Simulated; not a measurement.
# Nb on the Ba site in BaF₂: how the atoms around it move

Nb on the Ba site in BaF₂, a crystal with space group Fm3̄m: charge state +1, in a supercell of 54 atoms whose total spin moment was set to 2 μB. The atoms were relaxed with PBEsol.

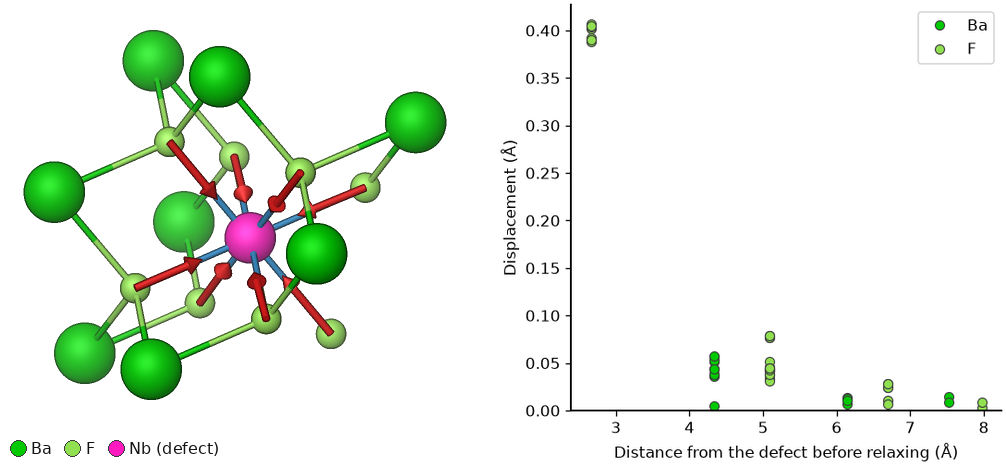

Left: the surroundings of the defect before relaxing, with arrows 4 times as long as the displacements. Right: how far each other atom moves.

The nearest neighbours of the Nb atom are eight F. Their distance from it shrinks from 2.66 to 2.26 Å on average. The largest displacement of another atom is 0.41 Å; beyond 4.3 Å, half the shortest distance between a defect and its periodic image, no atom moves by more than 0.08 Å.

Measured cost: 60 s on 4 threads of Intel Xeon 6975P-C (Granite Rapids), shared host (relaxation of atoms, PBEsol, spin-polarised, Ba17NbF36, 54 atoms, charge +1, k-mesh 1×1×1, cutoff 420 eV).
